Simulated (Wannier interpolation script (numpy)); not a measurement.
# ZrIr: spin Hall effect against filling

ZrIr in the cubic space group Pm3̄m, a = 3.318 Å. Bands with spin–orbit coupling from LDA in the unnamed code were turned into Wannier functions on 4 × 4 × 4 k-points and interpolated to 76 × 76 × 76 for the sum, with Fermi occupations at 300 K. Here σ^z_xy means spin along z carried along x by a field along y, in units of (ħ/e) S/cm; papers that use ħ/2e print twice the number. In this cubic crystal one number holds for every such set of perpendicular axes, up to the sign.

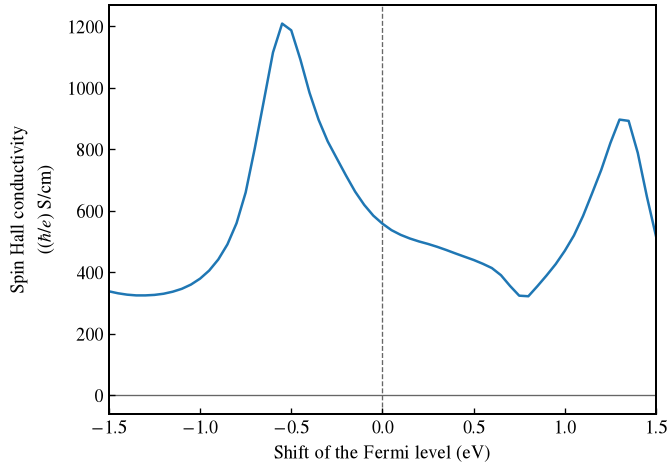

**How large is the spin Hall conductivity at the Fermi level?** 558 (ħ/e) S/cm.

**Does the sign change within the plot, and where?** No.

**Would a small change of filling matter?** Somewhat: within ±0.1 eV the value runs from 522 to 620 (ħ/e) S/cm.

Other potentials or Wannier functions can move such values by a tenth or more. Small kinks in the curve can come from the finite mesh. The horizontal axis shifts the Fermi level through fixed bands, a rough stand-in for doping or alloying. What impurities add to the effect isn't part of this sum. Whether ZrIr has this structure at room temperature isn't tested here.

Unless a measurement is named, the values are calculated.

Run time: 33 s on 4 threads of Intel Xeon Platinum 8488C (Sapphire Rapids), shared host (Wannier interpolation script, sums over meshes up to 76×76×76, LDA, spin-orbit, ZrIr, 2 atoms, k-mesh 4×4×4, cutoff 420 eV). The earlier runs whose files it reads are not counted.
